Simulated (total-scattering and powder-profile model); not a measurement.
# MgSb₂O₆: G(r) from the crystal structure

Bystromite (MgSb₂O₆) (space group P4₂/mnm, No. 136), a = 4.630 Å and c = 9.210 Å. G(r) = 4πr(ρ(r) − ρ₀) was simulated for X-rays from the atoms' positions and thermal motion, cut at Q = 18 Å⁻¹ as a measurement would be.

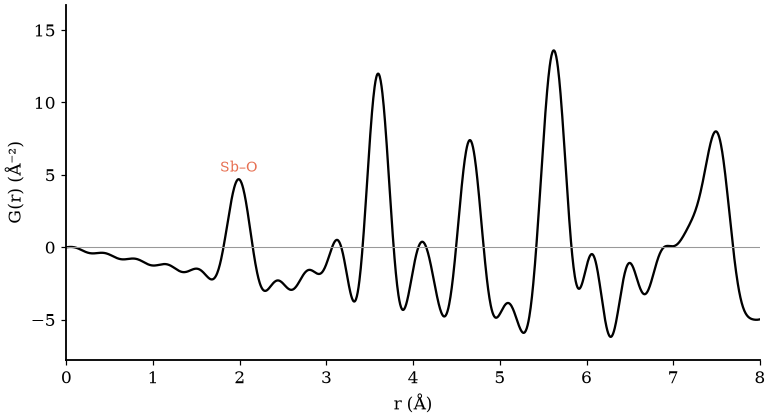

Sb–O pairs make the first peak, at 1.99 Å. In the structure Sb has six O neighbours at 1.94 to 2.02 Å. Mg–O pairs at 2.00 to 2.04 Å lie under the same peak or beside it. Next come O–O pairs at 2.54 to 2.58 Å. With X-rays a pair counts by the product of its electrons: Sb–Sb weighs 41 times as much as O–O. Below the first distance there are no pairs, so G(r) falls along −4πρ₀r, here with ρ₀ = 0.091 atoms/Å³; the ripples on that line and between the peaks come from the cut at Q = 18 Å⁻¹.

```
 pair  distance (Å)  neighbours per first atom
 Sb–O  1.94 to 2.02                          6
 Mg–O  2.00 to 2.04                          6
  O–O  2.54 to 2.58                          1
  O–O  2.77 to 2.86                          8
  O–O          3.02                        1.3
Mg–Sb          3.04                          2
Sb–Sb          3.13                          1
```
